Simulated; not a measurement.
**Geometry relaxation, with input and output: Al₁₅Ga₁₆ReAs₃₂ (part 1 of 4)**

The run: geometry relaxation of Al₁₅Ga₁₆ReAs₃₂ (defect cell, 64 atoms in the cell). Method and program: DFT PBE, scalar-relativistic, plane waves, PAW, spin-polarised.

The structure derives from a Materials Project entry.

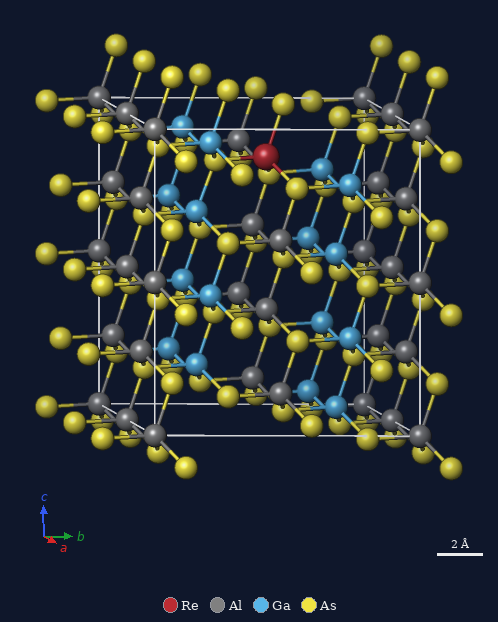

Figure 1. The input geometry (ball-and-stick view of the cell of the calculation, seen slightly off an axis; bonded neighbours outside the cell are drawn too). An atom can appear more than once, as a periodic image.

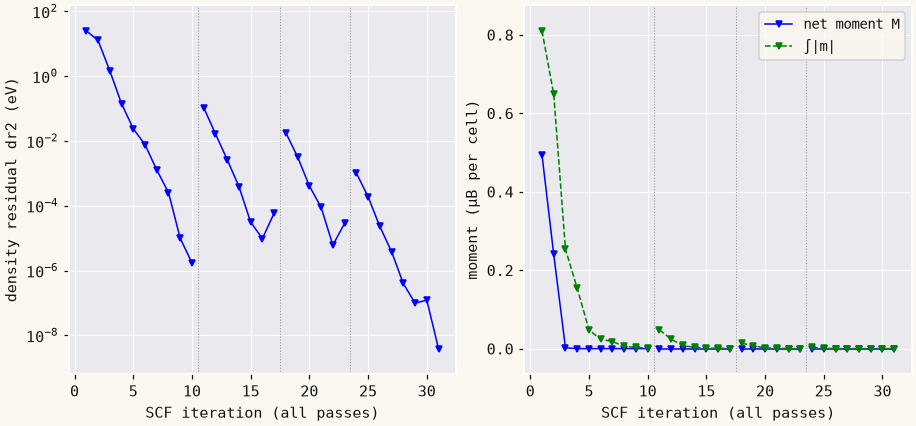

Figure 2. Convergence of the self-consistent field: density residual dr2 and magnetic moment against the SCF iteration. The dotted lines part the SCF passes of the relaxation: geometry steps, rejected trials and re-solves on a re-selected basis. The passes take 10, 7, 6 and 8 iterations. The net moment goes from 0.5 to 0.0 μB per cell, and ∫|m| falls to zero.

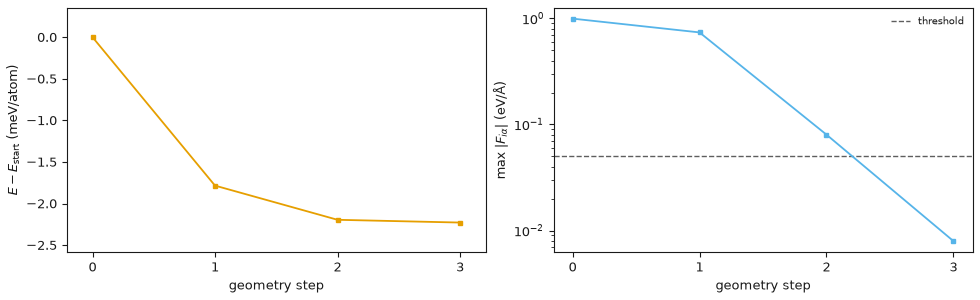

Figure 3. Progress of the relaxation, step by step (the first geometry is step 0 here and step 1 in the log).

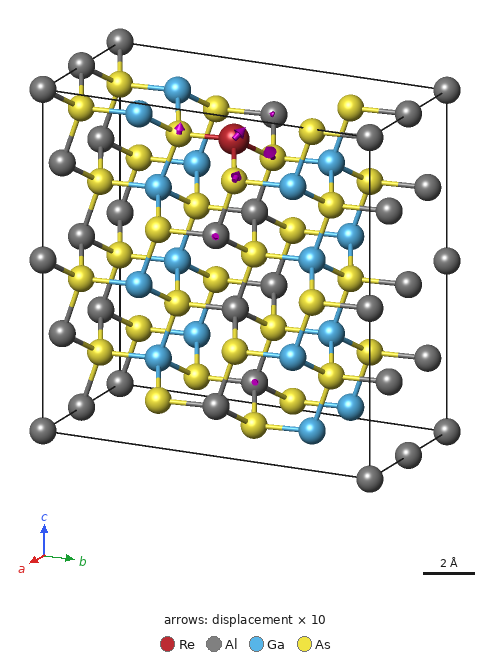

Figure 4. The starting structure with the displacements as pink arrows, magnified 10 times (ball-and-stick view of the cell of the calculation, seen slightly off an axis). The atom that moves furthest is As52 (0.087 Å). Largest moves by element: As 0.087 Å, Re 0.068 Å, Al 0.025 Å, Ga 0.010 Å. The cell doesn't change. Among the contacts that change: Re1–As52 2.505 → 2.400 Å, Al3–As52 2.410 → 2.478 Å, Re1–As63 2.459 → 2.396 Å, Al5–As54 2.430 → 2.479 Å. Among the angles that change: Al2–As52–Al3 111.0° → 108.5°, As52–Al2–As54 109.6° → 111.9°. The energy falls by 2.2 meV per atom in 3 geometry steps. Largest force component: 1 eV/Å at the start, 0.0079 eV/Å at the end. (Atoms are counted from 1 in the order of the input.)

The input that produced these results follows, with the program's output.

Input file:
```yaml
crystal:
  lattice:
    - [-8.022645, 0.0, 1.0e-06]
    - [2.005661, 1.157969, -13.091757]
    - [1.0e-06, -13.895629, 1.0e-06]
  atoms:
    - { symbol: Re, position: [0.6302363666, 0.4973618601, 0.8731494704], spin: 0.5 }
    - { symbol: Al, position: [0.12509, 0.500361, 0.87503] }
    - { symbol: Al, position: [0.37509, 0.500361, 0.62503] }
    - { symbol: Al, position: [0.25009, 0.000361, 0.75003] }
    - { symbol: Al, position: [0.87509, 0.500361, 0.62503] }
    - { symbol: Al, position: [0.75009, 0.000361, 0.75003] }
    - { symbol: Al, position: [0.12509, 0.500361, 0.37503] }
    - { symbol: Al, position: [9.0e-05, 0.000361, 0.50003] }
    - { symbol: Al, position: [0.62509, 0.500361, 0.37503] }
    - { symbol: Al, position: [0.50009, 0.000361, 0.50003] }
    - { symbol: Al, position: [0.87509, 0.500361, 0.12503] }
    - { symbol: Al, position: [0.75009, 0.000361, 0.25003] }
    - { symbol: Al, position: [0.37509, 0.500361, 0.12503] }
    - { symbol: Al, position: [0.25009, 0.000361, 0.25003] }
    - { symbol: Al, position: [0.50009, 0.000361, 3.0e-05] }
    - { symbol: Al, position: [9.0e-05, 0.000361, 3.0e-05] }
    - { symbol: Ga, position: [0.812452, 0.249808, 0.937484] }
    - { symbol: Ga, position: [0.312452, 0.249808, 0.937484] }
    - { symbol: Ga, position: [0.562452, 0.249808, 0.687484] }
    - { symbol: Ga, position: [0.437452, 0.749808, 0.812484] }
    - { symbol: Ga, position: [0.062452, 0.249808, 0.687484] }
    - { symbol: Ga, position: [0.937452, 0.749808, 0.812484] }
    - { symbol: Ga, position: [0.312452, 0.249808, 0.437484] }
    - { symbol: Ga, position: [0.187452, 0.749808, 0.562484] }
    - { symbol: Ga, position: [0.812452, 0.249808, 0.437484] }
    - { symbol: Ga, position: [0.687452, 0.749808, 0.562484] }
    - { symbol: Ga, position: [0.062452, 0.249808, 0.187484] }
    - { symbol: Ga, position: [0.937452, 0.749808, 0.312484] }
    - { symbol: Ga, position: [0.562452, 0.249808, 0.187484] }
    - { symbol: Ga, position: [0.437452, 0.749808, 0.312484] }
    - { symbol: Ga, position: [0.687452, 0.749808, 0.062484] }
    - { symbol: Ga, position: [0.187452, 0.749808, 0.062484] }
    - { symbol: As, position: [0.953183, 0.812732, 0.984394] }
    - { symbol: As, position: [0.453183, 0.812732, 0.984394] }
    - { symbol: As, position: [0.703183, 0.812732, 0.734394] }
    - { symbol: As, position: [0.5799963071, 0.3173140592, 0.8563305549], spin: 0.5 }
    - { symbol: As, position: [0.203183, 0.812732, 0.734394] }
    - { symbol: As, position: [0.078183, 0.312732, 0.859394] }
    - { symbol: As, position: [0.453183, 0.812732, 0.484394] }
    - { symbol: As, position: [0.328183, 0.312732, 0.609394] }
    - { symbol: As, position: [0.953183, 0.812732, 0.484394] }
    - { symbol: As, position: [0.828183, 0.312732, 0.609394] }
    - { symbol: As, position: [0.203183, 0.812732, 0.234394] }
    - { symbol: As, position: [0.078183, 0.312732, 0.359394] }
    - { symbol: As, position: [0.703183, 0.812732, 0.234394] }
    - { symbol: As, position: [0.578183, 0.312732, 0.359394] }
    - { symbol: As, position: [0.828183, 0.312732, 0.109394] }
    - { symbol: As, position: [0.328183, 0.312732, 0.109394] }
    - { symbol: As, position: [0.765524, 0.062096, 0.921841] }
    - { symbol: As, position: [0.265524, 0.062096, 0.921841] }
    - { symbol: As, position: [0.515524, 0.062096, 0.671841] }
    - { symbol: As, position: [0.3893842242, 0.5599491216, 0.7940838914], spin: 0.5 }
    - { symbol: As, position: [0.015524, 0.062096, 0.671841] }
    - { symbol: As, position: [0.8892527046, 0.5596177918, 0.7957094009], spin: 0.5 }
    - { symbol: As, position: [0.265524, 0.062096, 0.421841] }
    - { symbol: As, position: [0.140524, 0.562096, 0.546841] }
    - { symbol: As, position: [0.765524, 0.062096, 0.421841] }
    - { symbol: As, position: [0.640524, 0.562096, 0.546841] }
    - { symbol: As, position: [0.015524, 0.062096, 0.171841] }
    - { symbol: As, position: [0.890524, 0.562096, 0.296841] }
    - { symbol: As, position: [0.515524, 0.062096, 0.171841] }
    - { symbol: As, position: [0.390524, 0.562096, 0.296841] }
    - { symbol: As, position: [0.6381352704, 0.5607138854, 0.0449757653], spin: 0.5 }
    - { symbol: As, position: [0.140524, 0.562096, 0.046841] }
magnetization:
  spin_polarized: true
basis:
  ecutwfc: 420
  fft_grid_basis: typed
kpoints:
  mp_grid: { grid: [2, 1, 1] }
hamiltonian:
  xc: pbe
  pseudopotentials: { kind: paw }
scf:
  occupations: { method: gaussian, width: 0.05 }
output:
  forces: true
  stress: false
  eigenvalues: false
  bader: false
  write_density: false
  volumetric_format: npy
  populations: true
relax:
  adjacent_minimum: "off"
  max_steps: 30
  f_tol: 0.05
```

Launch command:
```bash
dft run input.yaml --threads 8 --pin off --max-ram 16384MiB --backend cpu --events-out ev --progress --plain --runs-dir out
```

Output:
```
settings of this run that can trade accuracy for cost: output.eigenvalues: false. Do not mix this run's numbers with those of runs without the same settings; the input reference describes each key
Engine: dft, aarch64-unknown-linux-gnu
Pseudopotentials: kind: paw
Pseudopotential: Re, paw, valence charge 15, recommended cutoff 420 eV (normal), Re.paw
Pseudopotential: Al, paw, valence charge 3, recommended cutoff 420 eV (normal), Al.paw
Pseudopotential: Ga, paw, valence charge 13, recommended cutoff 420 eV (normal), Ga.paw
Pseudopotential: As, paw, valence charge 15, recommended cutoff 420 eV (normal), As.paw
Functional definition: PBE
  parameter kappa = 0.804
  parameter beta = 0.06672455060314922
  exchange = pbe_x(kappa = kappa, mu = beta*pi^2/3)
  correlation = pbe_c(beta = beta)
Crystal: 64 atoms, lattice volume = 1459.465 Å³
Basis set: ecut = 420 eV, 28541 PW (Γ), exchange–correlation on 108×180×192 points (8 copies of the dense FFT grid, shifted against one another)
Bands: 451, of which v1, the nominal top of the filled ones, is band 374 counted from 1 (373 counted from 0)
Symmetry: 1 space group operations
Space group: P1 (ITA 1), of the structure as read, at distance tolerance 1.1e-4 Å
Magnetic group: BNS 1.1 (UNI 1), of the structure as read, at distance tolerance 1.1e-4 Å
k-points: 2
Non-local potential: Re, projectors of the file, l = 0: 3, l = 1: 2, l = 2: 2, l = 3: 1
Non-local potential: Al, projectors of the file, l = 0: 2, l = 1: 2, l = 2: 1
Non-local potential: Ga, projectors of the file, l = 0: 2, l = 1: 2, l = 2: 3, l = 3: 1
Non-local potential: As, projectors of the file, l = 0: 2, l = 1: 2, l = 2: 3, l = 3: 1
PAW form: soft (Blöchl's): semilocal exchange-correlation on the pseudo side does not see the compensation charge
PAW one-centre angular grid: Re, 590 points (default); XC on 64 Gauss nodes
PAW one-centre angular grid: Al, 110 points (default); XC on 64 Gauss nodes
PAW one-centre angular grid: Ga, 590 points (default); XC on 64 Gauss nodes
PAW one-centre angular grid: As, 590 points (default); XC on 64 Gauss nodes
Initial density: superposition of atomic densities (chi_scale 0.1, normalization cell)
Starting moments: Σ|m| = 2.5 μB on 5 of 64 sites
Initial wavefunctions: pseudopotential atomic-orbital guess
Functional: x = pbe(κ = 0.804, μ = 0.2195149727645171), c = pbe(β = 0.06672455060314922)
SCF iter   1: F=—  HF=-234875.395609 eV  |F-HF|=—  |Δ(HF+E_count)|=         —  Δρ=1.90e-2 (↑1.88e-2 ↓1.90e-2)  dr2=2.51e1  dr2_m=8.68e-2  M=0.494 μB ∫|m|=0.810 μB  β_m=0.30  ethr=3.10e-3  ⟨swp⟩=6.0  Hψ=6424  notcnv=0  defer=10
Mixer restart at iter 1: flushing history
preconditioner: auto → Resta (q_TF=auto, 2.441 Å⁻¹)  ε∞=3.7  [insulator: Δε(μ)=0.104 eV  Ē_g=12.035 eV  σ=0.050 eV  W_gap=0.62  n_scr=360 (ndim 8)  ℏωp=19.9 eV  f_vac=0.000  D(μ)=17.20/eV (n_scr^D=74)  ε∞_Penn≈3.7]
spin=Collinear: Resta preconditioning applied to the charge; magnetization (m = ρ↑ − ρ↓) channel mixes plain (no charge-response kernel on spin).
SCF iter   2: F=—  HF=-234875.048302 eV  |F-HF|=—  |Δ(HF+E_count)|=   3.47e-1  Δρ=1.44e-2 (↑1.40e-2 ↓1.44e-2)  dr2=1.27e1  dr2_m=5.30e-2  M=0.240 μB ∫|m|=0.648 μB  β_m=0.63  ethr=3.10e-3  ⟨swp⟩=2.0  Hψ=2096  notcnv=0  defer=276
SCF iter   3: F=—  HF=-234876.761415 eV  |F-HF|=—  |Δ(HF+E_count)|=    1.71e0  Δρ=3.90e-3 (↑3.90e-3 ↓3.61e-3)  dr2=1.48e0  dr2_m=5.16e-3  M=0.002 μB ∫|m|=0.253 μB  β_m=0.61  ethr=1.70e-3  ⟨swp⟩=3.0  Hψ=2253  notcnv=0  defer=282
SCF iter   4: F=—  HF=-234876.655967 eV  |F-HF|=—  |Δ(HF+E_count)|=   1.05e-1  Δρ=1.40e-3 (↑1.40e-3 ↓1.25e-3)  dr2=1.42e-1  dr2_m=1.34e-3  M=0.000 μB ∫|m|=0.154 μB  β_m=0.76  ethr=1.98e-4  ⟨swp⟩=3.0  Hψ=3604  notcnv=0  defer=280
SCF iter   5: F=—  HF=-234876.732447 eV  |F-HF|=—  |Δ(HF+E_count)|=         —  Δρ=6.48e-4 (↑5.00e-4 ↓6.48e-4)  dr2=2.38e-2  dr2_m=6.18e-4  M=0.000 μB ∫|m|=0.048 μB  β_m=0.76  ethr=1.90e-5  ⟨swp⟩=2.2  Hψ=3325  notcnv=0  defer=280
SCF iter   6: F=—  HF=-234876.744704 eV  |F-HF|=—  |Δ(HF+E_count)|=   1.23e-2  Δρ=3.38e-4 (↑3.38e-4 ↓3.09e-4)  dr2=7.72e-3  dr2_m=1.01e-4  M=0.000 μB ∫|m|=0.024 μB  β_m=0.65  ethr=3.18e-6  ⟨swp⟩=2.2  Hψ=3585  notcnv=0  defer=280
SCF iter   7: F=—  HF=-234876.743369 eV  |F-HF|=—  |Δ(HF+E_count)|=   1.33e-3  Δρ=1.45e-4 (↑1.39e-4 ↓1.45e-4)  dr2=1.28e-3  dr2_m=4.96e-5  M=0.000 μB ∫|m|=0.018 μB  β_m=0.83  ethr=1.03e-6  ⟨swp⟩=2.0  Hψ=3294  notcnv=0  defer=280
SCF iter   8: F=—  HF=-234876.745657 eV  |F-HF|=—  |Δ(HF+E_count)|=   2.29e-3  Δρ=4.46e-5 (↑4.13e-5 ↓4.46e-5)  dr2=2.56e-4  dr2_m=2.91e-6  M=0.000 μB ∫|m|=0.006 μB  β_m=0.74  ethr=1.71e-7  ⟨swp⟩=2.0  Hψ=3110  notcnv=0  defer=280
SCF iter   9: F=—  HF=-234876.745800 eV  |F-HF|=—  |Δ(HF+E_count)|=   1.43e-4  Δρ=1.31e-5 (↑1.31e-5 ↓1.31e-5)  dr2=9.91e-6  dr2_m=4.82e-7  M=0.000 μB ∫|m|=0.003 μB  β_m=0.81  ethr=3.42e-8  ⟨swp⟩=2.0  Hψ=3270  notcnv=0  defer=280
SCF iter  10: F=-234876.745823 eV  HF=-234876.745823 eV  |F-HF|=2.02e-7  |Δ(HF+E_count)|=   2.32e-5  Δρ=5.15e-6 (↑4.70e-6 ↓5.15e-6)  dr2=1.72e-6  dr2_m=9.35e-8  M=-0.000 μB ∫|m|=0.002 μB  ethr=1.33e-9  ⟨swp⟩=1.0  Hψ=5118  notcnv=0
WARN: the starting moments were not kept: the SCF closed with an absolute magnetisation of 1.7e-3 μB, where they sum to 2.5 μB in size (5 sites). That is at most 0.1 of that sum. Measured as dr2_m measures the in/out step, that magnetisation stands 2.0e-7 eV from none, at or under the dr2_threshold of 6.3e-5 eV: it is no larger than a step whose dr2_m would equal this threshold. The system may hold no moment; this SCF shows only that its start led to no more than that. To try another start: raise the starting moments (crystal.atoms[].spin, magnetization.per_species, magnetization.initial_magnetization, or on a non-collinear deck that types none of these the spinor_matrix: blocks that start its atoms; where the total moment is fixed, keep their sum and leave initial_magnetization as it is; typed ones take the place of any that the run laid by itself, positive ones on a crystal's lanthanoids without a Hubbard term where scf.initial_density.shell_occupations: [] is typed) or, if the notice of its spin-set hold's release reads "site moments contracting" or "site moments show no strong build", lengthen the hold (scf.mixing.spin_hold: { on: { confirm: 4 } }). Each may lead to a state that holds a moment. A second SCF, from the converged charge density, with the starting moments and any scf.initial_density.shell_occupations laid on it anew, would have followed, and was not run: the deck does not ask for one (magnetization.retry_lost_moments is false, the default). To let it run, set magnetization.retry_lost_moments: true and run the deck again, where that key's refused combinations let it; where memory then withholds it, that run's warning says so.
SCF 1 converged in 10 iterations: F = -234876.745823 eV  dr2 = 1.72e-6
  greatest PAW one-centre occupation: 0.999 electrons in one spin orbital (limit 2), on the Re atom at site 0 (counted from 0), in its partial waves of l = 0
relax step   1: F+E_penalty+E_count = -234876.74582316 eV  Δ(F+E_penalty+E_count) = +0.000e0 eV  max|allowed force component| = 9.965e-1 eV/Å  Δτ_max = 0.0000 Å  (10 SCF iters, dr2 threshold 6.25e-5 eV, accepted)
Initial density: handed on by an earlier stage of this run
Starting moments: Σ|m| = 2.5 μB on 5 of 64 sites; this step starts from the density that it was given
Initial wavefunctions: those handed on with the density
iter 1 solved again at ethr=1.40e-5 eV; its pass at ethr=3.10e-3 eV (dr2=1.05e-1 eV) is discarded
SCF iter   1: F=—  HF=-234876.820108 eV  |F-HF|=—  |Δ(HF+E_count)|=         —  Δρ=2.61e-3 (↑2.41e-3 ↓2.61e-3)  dr2=1.07e-1  dr2_m=3.74e-2  M=-0.000 μB ∫|m|=0.048 μB  β_m=0.65  ethr=1.40e-5  ⟨swp⟩=2.0  Hψ=5572  notcnv=0  defer=204
preconditioner: auto → Resta (q_TF=auto, 2.441 Å⁻¹)  ε∞=3.6  [insulator: Δε(μ)=0.388 eV  Ē_g=12.306 eV  σ=0.050 eV  W_gap=1.00  n_scr=360 (ndim 8)  ℏωp=19.9 eV  f_vac=0.035  D(μ)=0.00/eV (n_scr^D=0)  ε∞_Penn≈3.6]
spin=Collinear: Resta preconditioning applied to the charge; magnetization (m = ρ↑ − ρ↓) channel mixes plain (no charge-response kernel on spin).
SCF iter   2: F=—  HF=-234876.848800 eV  |F-HF|=—  |Δ(HF+E_count)|=   2.87e-2  Δρ=9.71e-4 (↑9.46e-4 ↓9.71e-4)  dr2=1.66e-2  dr2_m=5.22e-3  M=-0.000 μB ∫|m|=0.024 μB  β_m=0.64  ethr=1.40e-5  ⟨swp⟩=2.0  Hψ=3314  notcnv=0  defer=252
SCF iter   3: F=—  HF=-234876.859488 eV  |F-HF|=—  |Δ(HF+E_count)|=   1.07e-2  Δρ=2.16e-4 (↑2.16e-4 ↓2.00e-4)  dr2=2.67e-3  dr2_m=1.41e-4  M=-0.000 μB ∫|m|=0.008 μB  β_m=0.68  ethr=2.22e-6  ⟨swp⟩=2.0  Hψ=3301  notcnv=0  defer=260
SCF iter   4: F=—  HF=-234876.860095 eV  |F-HF|=—  |Δ(HF+E_count)|=   6.07e-4  Δρ=6.67e-5 (↑6.67e-5 ↓5.75e-5)  dr2=3.92e-4  dr2_m=3.55e-6  M=-0.000 μB ∫|m|=0.003 μB  β_m=0.76  ethr=3.57e-7  ⟨swp⟩=2.0  Hψ=3296  notcnv=0  defer=266
SCF iter   5: F=—  HF=-234876.860072 eV  |F-HF|=—  |Δ(HF+E_count)|=   2.25e-5  Δρ=2.17e-5 (↑2.17e-5 ↓2.14e-5)  dr2=3.12e-5  dr2_m=3.27e-7  M=-0.000 μB ∫|m|=0.001 μB  β_m=0.75  ethr=5.24e-8  ⟨swp⟩=2.2  Hψ=3299  notcnv=0  defer=266
SCF iter   6: F=—  HF=-234876.860084 eV  |F-HF|=—  |Δ(HF+E_count)|=   1.20e-5  Δρ=9.73e-6 (↑9.32e-6 ↓9.73e-6)  dr2=9.71e-6  dr2_m=3.26e-8  M=-0.000 μB ∫|m|=0.001 μB  β_m=0.76  ethr=4.17e-9  ⟨swp⟩=2.0  Hψ=3300  notcnv=0  defer=266
SCF iter   7: F=-234876.860051 eV  HF=-234876.860106 eV  |F-HF|=5.53e-5  |Δ(HF+E_count)|=   2.21e-5  Δρ=1.69e-5 (↑1.65e-5 ↓1.69e-5)  dr2=5.94e-5  dr2_m=6.96e-9  M=-0.000 μB ∫|m|=0.000 μB  ethr=1.30e-9  ⟨swp⟩=1.0  Hψ=5122  notcnv=0
the starting moments were not kept: the SCF closed with an absolute magnetisation of 3.9e-4 μB, where they sum to 2.5 μB in size (5 sites). That is at most 0.1 of that sum. Measured as dr2_m measures the in/out step, that magnetisation stands 9.0e-9 eV from none, at or under the dr2_threshold of 6.2e-5 eV: it is no larger than a step whose dr2_m would equal this threshold.
SCF 2 converged in 7 iterations: F = -234876.860051 eV  dr2 = 5.94e-5
relax step   2: F+E_penalty+E_count = -234876.86005113 eV  Δ(F+E_penalty+E_count) = -1.142e-1 eV  max|allowed force component| = 7.386e-1 eV/Å  Δτ_max = 0.1009 Å  (7 SCF iters, dr2 threshold 6.21e-5 eV, accepted)
```

Cost: the run behind this (64 atoms in its input) took 3.4 min of wall time on 8 threads of Arm Neoverse V1, with a peak memory of 9.7 GiB. The host was shared, so the time is rough. The program was a development build.
